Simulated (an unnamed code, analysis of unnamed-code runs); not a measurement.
**The substitutional impurity vanadium_Li in LiCl (Fm-3m) at charge +2**

Aim: the structure, spin and electronic states of vanadium_Li in LiCl (Fm-3m) with charge +2. The model is a cell of 64 host atoms with 1 Li taken out and 1 V put in.

Calculated with the unnamed code; plane-wave PAW DFT, LDA+U (4 eV); relaxation and single points of a defect supercell at fixed charge in a uniform background.

### 1. The starting structure

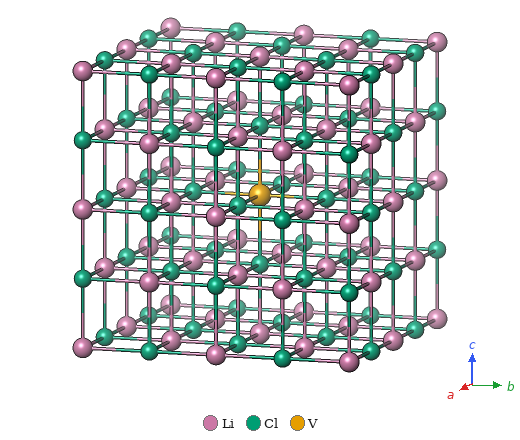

The starting structure, seen slightly off an axis (lithium pink, chlorine teal, vanadium orange). Some periodic images of atoms are drawn too.

The cell holds 64 atoms: 31 Li, 32 Cl and 1 V. Cell: a = 9.929 Å, b = 9.929 Å, c = 9.929 Å, α = 90.0°, β = 90.0°, γ = 90.0°. It derives from LiCl (space group Fm-3m). Nearest the centre at fractional (0.500, 0.500, 0.500): V57 at 0.00 Å, Cl61 at 2.48 Å, Cl31 at 2.48 Å, Cl46 at 2.48 Å, Cl53 at 2.48 Å, Cl62 at 2.48 Å, Cl63 at 2.48 Å, Li12 at 3.51 Å. The cell carries charge +2.

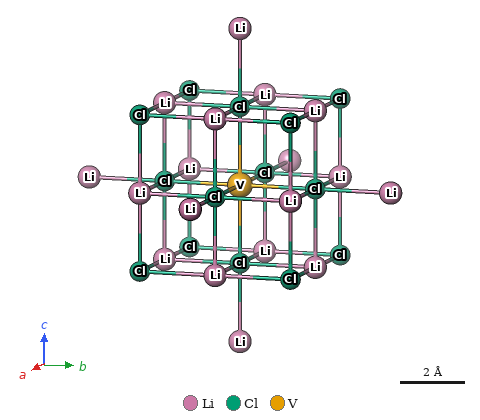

The atoms within 5 Å of the centre.

Screening for the image-charge correction: ε∞ = 3.15, ε0 = 9.36, computed on the host (DFPT, PBEsol, on the LDA cell), and a cell off the functional's own equilibrium shifts the ionic part.

The cell's shortest repeat is 9.9 Å.

Spin is on, and the cell's moment is fixed at 2 μB.

### 2. Geometry, LDA+U (4 eV)

Random displacements of about 0.05 Å break the site symmetry at the start, so that the relaxation can reach a distorted minimum if there is one. Forces are taken at the zone centre alone. The cell holds 2 electrons fewer than the neutral one, with a uniform background that keeps it neutral on the whole. The moment is locked at 2 μB to get this spin state; other moments, where tried, are runs of their own.

qp2_M2.relax_smeared/input.yaml

```yaml
crystal:
  lattice:
    - [9.92897872, 0.0, 0.0]
    - [0.0, 9.92897872, 0.0]
    - [0.0, 0.0, 9.92897872]
  atoms:
    - { symbol: Li, position: [0.0, 0.0, 0.0] }
    - { symbol: Li, position: [0.0, 0.25, 0.25] }
    - { symbol: Li, position: [0.25, 0.0, 0.25] }
    - { symbol: Li, position: [0.25, 0.25, 0.0] }
    - { symbol: Cl, position: [0.0, 0.0, 0.25] }
    - { symbol: Cl, position: [0.0, 0.25, 0.0] }
    - { symbol: Cl, position: [0.25, 0.0, 0.0] }
    - { symbol: Cl, position: [0.25, 0.25, 0.25] }
    - { symbol: Li, position: [0.0, 0.0, 0.5] }
    - { symbol: Li, position: [0.0, 0.25, 0.75] }
    - { symbol: Li, position: [0.25, 0.0, 0.75] }
    - { symbol: Li, position: [0.25, 0.25, 0.5] }
    - { symbol: Cl, position: [0.0, 0.0, 0.75] }
    - { symbol: Cl, position: [0.0, 0.25, 0.5] }
    - { symbol: Cl, position: [0.25, 0.0, 0.5] }
    - { symbol: Cl, position: [0.25, 0.25, 0.75] }
    - { symbol: Li, position: [0.0, 0.5, 0.0] }
    - { symbol: Li, position: [0.0, 0.75, 0.25] }
    - { symbol: Li, position: [0.25, 0.5, 0.25] }
    - { symbol: Li, position: [0.25, 0.75, 0.0] }
    - { symbol: Cl, position: [0.0, 0.5, 0.25] }
    - { symbol: Cl, position: [0.0, 0.75, 0.0] }
    - { symbol: Cl, position: [0.25, 0.5, 0.0] }
    - { symbol: Cl, position: [0.25, 0.75, 0.25] }
    - { symbol: Li, position: [0.0, 0.5, 0.5] }
    - { symbol: Li, position: [0.0, 0.75, 0.75] }
    - { symbol: Li, position: [0.25, 0.5, 0.75] }
    - { symbol: Li, position: [0.25, 0.75, 0.5] }
    - { symbol: Cl, position: [0.0, 0.5, 0.75] }
    - { symbol: Cl, position: [0.0, 0.75, 0.5] }
    - { symbol: Cl, position: [0.25, 0.5, 0.5] }
    - { symbol: Cl, position: [0.25, 0.75, 0.75] }
    - { symbol: Li, position: [0.5, 0.0, 0.0] }
    - { symbol: Li, position: [0.5, 0.25, 0.25] }
    - { symbol: Li, position: [0.75, 0.0, 0.25] }
    - { symbol: Li, position: [0.75, 0.25, 0.0] }
    - { symbol: Cl, position: [0.5, 0.0, 0.25] }
    - { symbol: Cl, position: [0.5, 0.25, 0.0] }
    - { symbol: Cl, position: [0.75, 0.0, 0.0] }
    - { symbol: Cl, position: [0.75, 0.25, 0.25] }
    - { symbol: Li, position: [0.5, 0.0, 0.5] }
    - { symbol: Li, position: [0.5, 0.25, 0.75] }
    - { symbol: Li, position: [0.75, 0.0, 0.75] }
    - { symbol: Li, position: [0.75, 0.25, 0.5] }
    - { symbol: Cl, position: [0.5, 0.0, 0.75] }
    - { symbol: Cl, position: [0.5, 0.25, 0.5] }
    - { symbol: Cl, position: [0.75, 0.0, 0.5] }
    - { symbol: Cl, position: [0.75, 0.25, 0.75] }
    - { symbol: Li, position: [0.5, 0.5, 0.0] }
    - { symbol: Li, position: [0.5, 0.75, 0.25] }
    - { symbol: Li, position: [0.75, 0.5, 0.25] }
    - { symbol: Li, position: [0.75, 0.75, 0.0] }
    - { symbol: Cl, position: [0.5, 0.5, 0.25] }
    - { symbol: Cl, position: [0.5, 0.75, 0.0] }
    - { symbol: Cl, position: [0.75, 0.5, 0.0] }
    - { symbol: Cl, position: [0.75, 0.75, 0.25] }
    - { symbol: V, position: [0.5, 0.5, 0.5], spin: 2.0 }
    - { symbol: Li, position: [0.5, 0.75, 0.75] }
    - { symbol: Li, position: [0.75, 0.5, 0.75] }
    - { symbol: Li, position: [0.75, 0.75, 0.5] }
    - { symbol: Cl, position: [0.5, 0.5, 0.75] }
    - { symbol: Cl, position: [0.5, 0.75, 0.5] }
    - { symbol: Cl, position: [0.75, 0.5, 0.5] }
    - { symbol: Cl, position: [0.75, 0.75, 0.75] }
  host:
    repeats: [2, 2, 2]
    atoms:
      - { symbol: Li, position: [0.0, 0.0, 0.0] }
      - { symbol: Li, position: [0.0, 0.5, 0.5] }
      # ... 6 more atoms of the perfect host
total_charge: 2
basis:
  ecutwfc: 420
  xc_grid: 2
hamiltonian:
  xc: lda
  hubbard: { sites: [{ species: V, l: d, u_eff: 4.0 }] }
kpoints:
  mp_grid: { grid: [1, 1, 1] }
magnetization:
  spin_polarized: true
  initial_magnetization: 2
  spin_locking: { lock_magnetization: hard }
scf:
  occupations: { method: fermi_dirac, width: 0.01 }
  max_iter: 80
output:
  forces: true
  charged_corrections:
    epsilon: 3.15
    static_epsilon: 9.36
    defect_position: [0.5, 0.5, 0.5]
relax:
  f_tol: 0.01
  max_steps: 80
  random_displacement: { amplitude: 0.05, seed: 5834 }
checkpoint:
  write: "../qp2_M2.relax_smeared.run"
  compress: false
  write_wavefunctions: true
  write_every: 100000
```

Run with:

```bash
$ dft run input.yaml --threads 4 --pin off --max-ram 7536MiB --backend cpu --events-out ev --progress --plain --runs-dir out
```

Numbers of over 12 decimals in the logs are rounded to 6 here.

The log of the run:

```text
[... repeated set-up lines and file paths are left out, and long positions are rounded to six places ...]
Li: projections on atomic orbitals take those of the free atom 1s2 2s1, of charge +0.00 (hamiltonian.pseudopotentials.projection_atoms); the dataset's partial waves leave at most 8.9e-11 of an orbital's norm unspanned inside its sphere
Cl: projections on atomic orbitals take those of the free atom [Ne] 3s2 3p5, of charge +0.00 (hamiltonian.pseudopotentials.projection_atoms); the dataset's partial waves leave at most 2.1e-7 of an orbital's norm unspanned inside its sphere
V: projections on atomic orbitals take those of the free atom [Ne] 3s2 3p6 3d3 4s2, of charge +0.00 (hamiltonian.pseudopotentials.projection_atoms); the dataset's partial waves leave at most 5.8e-7 of an orbital's norm unspanned inside its sphere
Engine: dft, aarch64-unknown-linux-gnu
Pseudopotentials: kind: paw
Pseudopotential: Li, paw, valence charge 3, recommended cutoff 420 eV (normal), Li.paw
Pseudopotential: Cl, paw, valence charge 7, recommended cutoff 420 eV (normal), Cl.paw
Pseudopotential: V, paw, valence charge 13, recommended cutoff 420 eV (normal), V.paw
Functional definition: SPW92
  exchange = slater_x
  correlation = pw_c
Crystal: 64 atoms, lattice volume = 978.845 Å³
Basis set: ecut = 420 eV, 19213 PW (Γ), exchange–correlation on 144×144×144 points (8 copies of the dense FFT grid, shifted against one another)
Bands: 229, of which v1, the nominal top of the filled ones, is band 164 counted from 1 (163 counted from 0)
Symmetry: 1 space group operations
k-points: 1
Non-local potential: Li, projectors of the file, l = 0: 3, l = 1: 2, l = 2: 1
Non-local potential: Cl, projectors of the file, l = 0: 2, l = 1: 2, l = 2: 2
Non-local potential: V, projectors of the file, l = 0: 3, l = 1: 2, l = 2: 3, l = 3: 1
PAW form: soft (Blöchl's): semilocal exchange-correlation on the pseudo side does not see the compensation charge
PAW frozen core: Cl, regenerated for the run's functional, and the local potential with it (the file was generated under x = pbe(κ = 0.804, μ = 0.219515), c = pbe(β = 0.066725))
PAW frozen core: V, regenerated for the run's functional, and the local potential with it (the file was generated under x = pbe(κ = 0.804, μ = 0.219515), c = pbe(β = 0.066725))
PAW one-centre angular grid: Li, 110 points (default); XC on 64 Gauss nodes
PAW one-centre angular grid: Cl, 110 points (default); XC on 64 Gauss nodes
PAW one-centre angular grid: V, 590 points (default); XC on 64 Gauss nodes
Initial density: superposition of atomic densities (chi_scale 0.1, normalization cell, long waves kept (reshape's long-wave potential 0.30 eV rms))
Starting moments: Σ|m| = 2 μB on 1 of 64 sites
Initial wavefunctions: pseudopotential atomic-orbital guess
Functional: x = slater, c = lda
SCF iter   1: F=—  HF=-42671.382055 eV  |F-HF|=—  |Δ(HF+E_count)|=         —  Δρ=1.03e-1 (↑7.04e-2 ↓1.03e-1)  dr2=5.74e2  dr2_m=2.55e0  M=2.000 μB ∫|m|=2.117 μB  β_m=0.30  ethr=3.10e-3  ⟨swp⟩=6.0  Hψ=1895  notcnv=0  defer=106
preconditioner: auto → Kerker (q_TF=auto, 2.274 Å⁻¹)  [metal: Δε(μ)=0.021 eV  Ē_g=12.538 eV  σ=0.010 eV  W_gap=0.40  n_scr=178 (ndim 8)  ℏωp=19.1 eV  f_vac=0.000  D(μ)=81.96/eV (n_scr^D=948)]
spin=Collinear: Kerker preconditioning applied to the charge; magnetization (m = ρ↑ − ρ↓) channel mixes plain (no charge-response kernel on spin).
SCF iter   2: F=—  HF=-42653.772638 eV  |F-HF|=—  |Δ(HF+E_count)|=    1.76e1  Δρ=3.47e-2 (↑3.47e-2 ↓3.02e-2)  dr2=3.94e1  dr2_m=1.47e-1  M=2.000 μB ∫|m|=2.123 μB  β_m=0.26  ethr=3.10e-3  ⟨swp⟩=4.0  Hψ=1449  notcnv=0  defer=110
SCF iter   3: F=—  HF=-42647.799484 eV  |F-HF|=—  |Δ(HF+E_count)|=    5.97e0  Δρ=2.23e-2 (↑2.07e-2 ↓2.23e-2)  dr2=1.68e1  dr2_m=2.58e-1  M=2.000 μB ∫|m|=2.212 μB  β_m=0.63  ethr=3.10e-3  ⟨swp⟩=4.5  Hψ=1157  notcnv=0  defer=112
SCF iter   4: F=—  HF=-42645.337149 eV  |F-HF|=—  |Δ(HF+E_count)|=    2.46e0  Δρ=5.39e-3 (↑4.80e-3 ↓5.39e-3)  dr2=1.27e0  dr2_m=5.69e-2  M=2.000 μB ∫|m|=2.378 μB  β_m=0.66  ethr=3.10e-3  ⟨swp⟩=4.0  Hψ=882  notcnv=0  defer=116
SCF iter   5: F=—  HF=-42645.225124 eV  |F-HF|=—  |Δ(HF+E_count)|=   1.12e-1  Δρ=3.30e-3 (↑2.57e-3 ↓3.30e-3)  dr2=7.31e-1  dr2_m=8.23e-3  M=2.000 μB ∫|m|=2.392 μB  β_m=0.83  ethr=3.89e-4  ⟨swp⟩=2.0  Hψ=705  notcnv=0  defer=116
SCF iter   6: F=—  HF=-42645.105117 eV  |F-HF|=—  |Δ(HF+E_count)|=   1.20e-1  Δρ=1.55e-3 (↑1.04e-3 ↓1.55e-3)  dr2=2.70e-1  dr2_m=1.07e-3  M=2.000 μB ∫|m|=2.432 μB  β_m=0.88  ethr=2.23e-4  ⟨swp⟩=2.0  Hψ=446  notcnv=0  defer=116
SCF iter   7: F=—  HF=-42648.813129 eV  |F-HF|=—  |Δ(HF+E_count)|=         —  Δρ=1.46e-2 (↑1.46e-2 ↓1.75e-3)  dr2=5.52e-1  dr2_m=5.03e-1  M=2.000 μB ∫|m|=2.535 μB  β_m=1.00  ethr=8.22e-5  ⟨swp⟩=2.5  Hψ=558  notcnv=0  defer=116
Mixer restart at iter 7: flushing history
SCF iter   8: F=—  HF=-42645.034429 eV  |F-HF|=—  |Δ(HF+E_count)|=    3.78e0  Δρ=1.20e-3 (↑1.20e-3 ↓7.20e-4)  dr2=3.30e-2  dr2_m=2.43e-3  M=2.000 μB ∫|m|=2.524 μB  β_m=0.88  ethr=1.52e-5  ⟨swp⟩=4.0  Hψ=991  notcnv=0  defer=116
SCF iter   9: F=—  HF=-42645.048880 eV  |F-HF|=—  |Δ(HF+E_count)|=   1.45e-2  Δρ=1.97e-3 (↑1.97e-3 ↓7.92e-4)  dr2=1.12e-1  dr2_m=3.61e-3  M=2.000 μB ∫|m|=2.612 μB  β_m=0.45  ethr=1.01e-5  ⟨swp⟩=3.5  Hψ=798  notcnv=0  defer=116  recentre
SCF iter  10: F=—  HF=-42645.034830 eV  |F-HF|=—  |Δ(HF+E_count)|=   1.41e-2  Δρ=7.78e-4 (↑7.78e-4 ↓3.73e-4)  dr2=1.37e-2  dr2_m=1.06e-3  M=2.000 μB ∫|m|=2.535 μB  β_m=0.50  ethr=1.01e-5  ⟨swp⟩=3.5  Hψ=790  notcnv=0  defer=116
Mixer restart at iter 10: flushing history
SCF iter  11: F=—  HF=-42645.388484 eV  |F-HF|=—  |Δ(HF+E_count)|=         —  Δρ=1.52e-2 (↑1.52e-2 ↓3.55e-3)  dr2=2.55e0  dr2_m=6.71e-1  M=2.000 μB ∫|m|=4.172 μB  β_m=1.00  ethr=4.18e-6  ⟨swp⟩=3.0  Hψ=783  notcnv=0  defer=116
Mixer restart at iter 11: flushing history
SCF iter  12: F=—  HF=-42645.520845 eV  |F-HF|=—  |Δ(HF+E_count)|=   1.32e-1  Δρ=1.83e-2 (↑1.83e-2 ↓2.45e-3)  dr2=6.10e0  dr2_m=6.99e-1  M=2.000 μB ∫|m|=2.667 μB  β_m=0.62  ethr=1.52e-5  ⟨swp⟩=6.5  Hψ=1282  notcnv=0  defer=117
SCF iter  13: F=—  HF=-42646.850562 eV  |F-HF|=—  |Δ(HF+E_count)|=    1.33e0  Δρ=2.13e-2 (↑2.13e-2 ↓5.86e-3)  dr2=1.21e1  dr2_m=5.70e-1  M=2.000 μB ∫|m|=4.447 μB  β_m=0.38  ethr=1.52e-5  ⟨swp⟩=5.0  Hψ=1298  notcnv=0  defer=116
SCF iter  14: F=—  HF=-42645.127918 eV  |F-HF|=—  |Δ(HF+E_count)|=    1.72e0  Δρ=7.27e-3 (↑7.27e-3 ↓7.09e-4)  dr2=1.42e0  dr2_m=1.02e-1  M=2.000 μB ∫|m|=4.251 μB  β_m=0.47  ethr=1.52e-5  ⟨swp⟩=5.5  Hψ=1217  notcnv=0  defer=116
[...]
SCF iter  55: F=-42645.040103 eV  HF=-42645.040103 eV  |F-HF|=1.98e-7  |Δ(HF+E_count)|=   1.83e-6  Δρ=6.27e-6 (↑6.27e-6 ↓8.08e-7)  dr2=2.46e-7  dr2_m=9.55e-8  M=2.000 μB ∫|m|=2.561 μB  ethr=2.94e-10  ⟨swp⟩=1.5  Hψ=1144  notcnv=0
SCF 1 converged in 55 iterations: F = -42645.040103 eV  dr2 = 2.46e-7
  greatest PAW one-centre occupation: 1.000 electrons in one spin orbital (limit 2), on the Li atom at site 2 (counted from 0), in its partial waves of l = 0
relax step   1: F+E_penalty+E_count = -42645.04010325 eV  Δ(F+E_penalty+E_count) = +0.000e0 eV  max|allowed force component| = 1.389e0 eV/Å  Δτ_max = 0.0000 Å  (55 SCF iters, dr2 threshold 2.50e-6 eV, accepted)
[... the SCF cycles and remarks between the steps are left out from here to the last step ...]
relax step   2: F+E_penalty+E_count = -42646.32282396 eV  Δ(F+E_penalty+E_count) = -1.283e0 eV  max|allowed force component| = 2.516e-1 eV/Å  Δτ_max = 0.1560 Å  (6 SCF iters, dr2 threshold 1.00e-4 eV, accepted)
relax step   3: F+E_penalty+E_count = -42646.35114014 eV  Δ(F+E_penalty+E_count) = -2.832e-2 eV  max|allowed force component| = 5.296e-1 eV/Å  Δτ_max = 0.1898 Å  (16 SCF iters, dr2 threshold 3.96e-6 eV, accepted)
relax step   4: F+E_penalty+E_count = -42646.48008200 eV  Δ(F+E_penalty+E_count) = -1.289e-1 eV  max|allowed force component| = 2.209e-2 eV/Å  Δτ_max = 0.1297 Å  (6 SCF iters, dr2 threshold 1.75e-5 eV, accepted)
relax step   5: F+E_penalty+E_count = -42646.48012829 eV  Δ(F+E_penalty+E_count) = -4.629e-5 eV  max|allowed force component| = 1.709e-2 eV/Å  Δτ_max = 0.0000 Å  (11 SCF iters, accepted)
relax step   6: F+E_penalty+E_count = -42646.48031080 eV  Δ(F+E_penalty+E_count) = -1.825e-4 eV  max|allowed force component| = 1.693e-2 eV/Å  Δτ_max = 0.0180 Å  (6 SCF iters, accepted)
relax step   7: F+E_penalty+E_count = -42646.48093605 eV  Δ(F+E_penalty+E_count) = -6.252e-4 eV  max|allowed force component| = 6.491e-3 eV/Å  Δτ_max = 0.0116 Å  (6 SCF iters, dr2 threshold 1.72e-7 eV, accepted)
iter 1 solved again at ethr=5.01e-12 eV; its pass at ethr=3.10e-3 eV (dr2=1.64e-8 eV) is discarded
SCF iter   1: F=—  HF=-42646.480936 eV  |F-HF|=—  |Δ(HF+E_count)|=         —  Δρ=1.13e-6 (↑1.13e-6 ↓6.00e-7)  dr2=1.63e-8  dr2_m=2.27e-9  M=2.000 μB ∫|m|=2.348 μB  β_m=0.30  ethr=5.01e-12  ⟨swp⟩=1.0  Hψ=1275  notcnv=0  defer=117
SCF iter   2: F=-42646.480936 eV  HF=-42646.480936 eV  |F-HF|=9.26e-9  |Δ(HF+E_count)|=   6.74e-9  Δρ=1.04e-6 (↑1.04e-6 ↓4.51e-7)  dr2=1.05e-8  dr2_m=2.15e-9  M=2.000 μB ∫|m|=2.348 μB  ethr=4.96e-12  ⟨swp⟩=2.0  Hψ=783  notcnv=0
SCF 8 converged in 2 iterations: F = -42646.480936 eV  dr2 = 1.05e-8
relax step   8: F+E_penalty+E_count = -42646.48093605 eV  Δ(F+E_penalty+E_count) = -7.174e-9 eV  max|allowed force component| = 6.488e-3 eV/Å  Δτ_max = 0.0000 Å  (2 SCF iters, accepted)
NSCF: frozen V_eff on 1 k-points
the band table was solved once a step of the walk had ended and its energy, with any forces and stress, was formed, with the checks that follow a solve (1841 applications of the Hamiltonian). They found nothing against the state; [...]
SCF converged after 2 iterations
Magnetization: 2.0000 μB (165.0000 up, 163.0000 down)
Absolute magnetization: 2.3443 μB (∫|ρ↑−ρ↓|, with the PAW one-centre terms)
Spin contamination: 0.0285 ħ² per cell (⟨S²⟩ above its minimum at these occupations)
Per-site moments (μB) at R_I (Å): [(-4.079950913683152e-6, 1.030967), (-2.484883982270883e-6, 1.013684), (-2.4769594528029094e-6, 1.013759), [... 61 left out ...]
Free energy (F): -42646.480936 eV
Harris-Foulkes:  -42646.480936 eV  (|F-HF|=9.26e-9)
Internal energy: -42646.480936 eV  (E = F + TS)
E sigma→0 (E₀):  -42646.480936 eV
Fermi energy:    3.593546 (↑ 3.590157, ↓ 4.197461) eV
--- Per-component energies (eV) ---
  E_band       = -3254.717273
  E_kinetic    = 6192.386391
  E_local      = -11743.798026  (includes V_loc(G=0)·N_el)
  E_nonlocal   = -95.816329
  E_hartree    = 3695.493191
  E_xc         = -3860.268200
  E_vxc        = -4497.194914  (∫ρ·V_xc dr)
  E_hubbard    = 2.193103  (on-site DFT+U / exact-exchange correction)
  E_vhub       = -2.420673  (the Hubbard potential's part of the band-sum identity)
  E_paw        = -21646.110934  (= ΣΔE_a)
  E_vpaw       = -498.864096  (= ΣTr[D̂ρ^β])
  E_aug_tail   = 0.003931  (compensation charges beyond the density's cutoff)
  E_ewald      = -15197.005949
  E_core_change = 6.441885  (= ΣΔE_core)
  E_smearing   = -0.000000  (= −TS)
  E_closure    = -0.000000  (closes the sum)
  E_deformation_potential = 25.525192  (in the stress; not in F)
  Σ components = -42646.480936   (vs F -42646.480936, Δ=0.00e0)
--- Forces (eV/Å), atoms counted from 1 ---
  atom   1  Li    -0.00012328    -0.00050784    -0.00093243
  atom   2  Li    -0.00031301    -0.00019099    -0.00006421
  [... 9 atoms left out ...]
  atom  12  Li     0.00098621     0.00147034    -0.00030555
  [... 18 atoms left out ...]
  atom  31  Cl     0.00125238    -0.00387343    -0.00067911
  [... 2 atoms left out ...]
  atom  34  Li     0.00153061     0.00010105    -0.00085645
  [... 7 atoms left out ...]
  atom  42  Li     0.00178659    -0.00002949     0.00179157
  [... 3 atoms left out ...]
  atom  46  Cl    -0.00473777     0.00055211    -0.00088065
  [... 6 atoms left out ...]
  atom  53  Cl    -0.00107406    -0.00062994     0.00226910
  [... 3 atoms left out ...]
  atom  57  V      0.00231782     0.00648798    -0.00140376
  [... 3 atoms left out ...]
  atom  61  Cl     0.00016150    -0.00058958    -0.00003909
  atom  62  Cl     0.00133001    -0.00082759     0.00085282
  atom  63  Cl    -0.00117773     0.00176753     0.00084127
  [... 1 atom left out ...]
  max |Σ_I F_I| component: 6.78e-6 eV/Å
--- Charged-cell corrections in eV (Makov–Payne, q = +2.000 e, ε = 9.360) ---
  F (periodic)     = -42646.480936  (uncorrected; the corrections below are reported, never added to it)
  E_corr1          = +0.879238  (monopole, q²α_M/2εL)
  F Makov-Payne    = -42645.601698  (F + E_corr1; no measured alignment; for a localised charge, not one spread in a band: unchecked)
  no potential alignment in this run, which stands beside a crystal: run the host's input off dft write-host-input, and read the two finished runs by dft place-levels (neither reads a slab, a wire or a sheet, whose cell leaves a vacuum)
--- Band table (eV) ---
  k-point 0 ↑: bands = ["-61.7239", "-39.8720", "-39.8712", "-39.8712", [... 221 left out ...] "12.5390", "12.6463", "12.6493", "12.6497"]
  k-point 0 ↓: bands = ["-59.8454", "-39.8723", "-39.8716", "-39.8715", [... 221 left out ...] "12.5558", "12.6477", "12.6481", "12.6486"]
Occupation matrices written to <dir>
--- The result so far, ahead of a search for a lower minimum behind the relaxation; the run's own can be another ---
--- Relaxed structure (8 steps of the walk, 8 accepted, 0 SCFs on fresh bases) ---
  F+E_penalty+E_count = -42646.48093605 eV   max|allowed force component| = 6.488e-3 eV/Å
  atoms:
    - { symbol: Li, position: [4.6978294495619625e-5, 0.000756, 0.000620] }
    - { symbol: Li, position: [0.000173, 0.248278, 0.248104] }
    [... 9 atoms left out ...]
    - { symbol: Li, position: [0.239308, 0.239985, 0.501202] }
    [... 18 atoms left out ...]
    - { symbol: Cl, position: [0.261926, 0.500854, 0.500671] }
    [... 2 atoms left out ...]
    - { symbol: Li, position: [0.500541, 0.240117, 0.239991] }
    [... 7 atoms left out ...]
    - { symbol: Li, position: [0.499880, 0.240144, 0.761025] }
    [... 3 atoms left out ...]
    - { symbol: Cl, position: [0.500222, 0.262554, 0.500692] }
    [... 6 atoms left out ...]
    - { symbol: Cl, position: [0.500134, 0.500760, 0.262444] }
    [... 3 atoms left out ...]
    - { symbol: V, position: [0.500004, 0.500596, 0.500551] }
    [... 3 atoms left out ...]
    - { symbol: Cl, position: [0.499899, 0.500590, 0.738621] }
    - { symbol: Cl, position: [0.499872, 0.738696, 0.500397] }
    - { symbol: Cl, position: [0.738088, 0.500535, 0.500416] }
    [... 65 atoms left out ...]
```

It took 3.4 min on 4 threads of Arm Neoverse V2, shared host; peak memory 1.7 GiB.

(Part 1 of 2 ends here.)

[Logs are printed without paths, hosts, clocks, repeated set-up lines and the standing remarks that a program may print on its own settings, such as how far it seeks lower states.]

[Hosts, paths, dates, database ids (printed as entryN), source tags and the programs' standing remarks are cut or masked in the printed files.]

[A defect's name tells the site on which it was built; relaxed atoms can leave that site.]

[For some hosts the program warned that the k-mesh of the response run may be too coarse for force constants and the static dielectric constant; such warnings are not shown here.]
